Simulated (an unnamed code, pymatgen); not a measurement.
# The cell of LaP by six functionals, against the measured one

LaP (space group Fm3̄m, No. 225), with a = 6.025 Å, as measured (Journal of Solid State Chemistry 95, 346 (1991)). The cell and the atoms were relaxed at zero pressure with six functionals in the unnamed code.

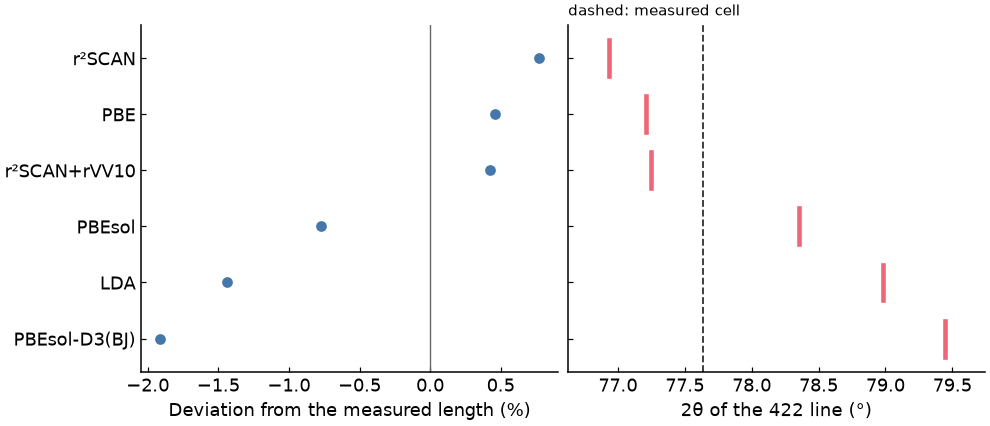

r²SCAN+rVV10 and PBE come closest to the measured volume (+1.3 % and +1.4 %); PBEsol-D3(BJ) gives the smallest cell (−5.6 %) and r²SCAN the largest (+2.3 %). LDA, PBEsol and PBE follow in their usual order: LDA binds most strongly, PBE least. The dispersion correction in PBEsol-D3(BJ) makes the cell's volume 3.4 % smaller than with PBEsol alone. In a powder pattern that matters: with Cu Kα radiation (1.5418 Å) the (422) line stands at 77.64° for the measured cell and between 76.93° and 79.45° for the computed ones, a smaller cell giving the larger angle. The computed cells leave out thermal expansion and zero-point motion, which usually make a real cell slightly larger; the temperature of the measurement isn't recorded.

| functional | a (Å) | volume (%) |
| --- | --- | --- |
| measured | 6.025 |  |
| PBEsol-D3(BJ) | 5.910 | −5.6 |
| LDA | 5.939 | −4.2 |
| PBEsol | 5.978 | −2.3 |
| r²SCAN+rVV10 | 6.050 | +1.3 |
| PBE | 6.053 | +1.4 |
| r²SCAN | 6.072 | +2.3 |

Wall times of the underlying runs (LaP), all on 4 threads of Arm Neoverse V2, shared host:

| program | run | level | atoms | k-mesh | cutoff | wall time |
| --- | --- | --- | --- | --- | --- | --- |
| pymatgen | X-ray powder pattern | – | – | – | – | 1.7 s |
| unnamed code | cell relaxation | PBEsol | 2 | 10×10×10 | 420 eV | 2.5 s |
| unnamed code | cell relaxation | PBE | 2 | 10×10×10 | 420 eV | 2.1 s |
| unnamed code | cell relaxation | LDA | 2 | 10×10×10 | 420 eV | 2.1 s |
| unnamed code | cell relaxation | r2SCAN | 2 | 10×10×10 | 500 eV | 6.1 s |
| unnamed code | cell relaxation | r2SCAN+rVV10 | 2 | 10×10×10 | 500 eV | 8.9 s |
| unnamed code | cell relaxation | PBEsol-D3(BJ) | 2 | 10×10×10 | 420 eV | 2.7 s |
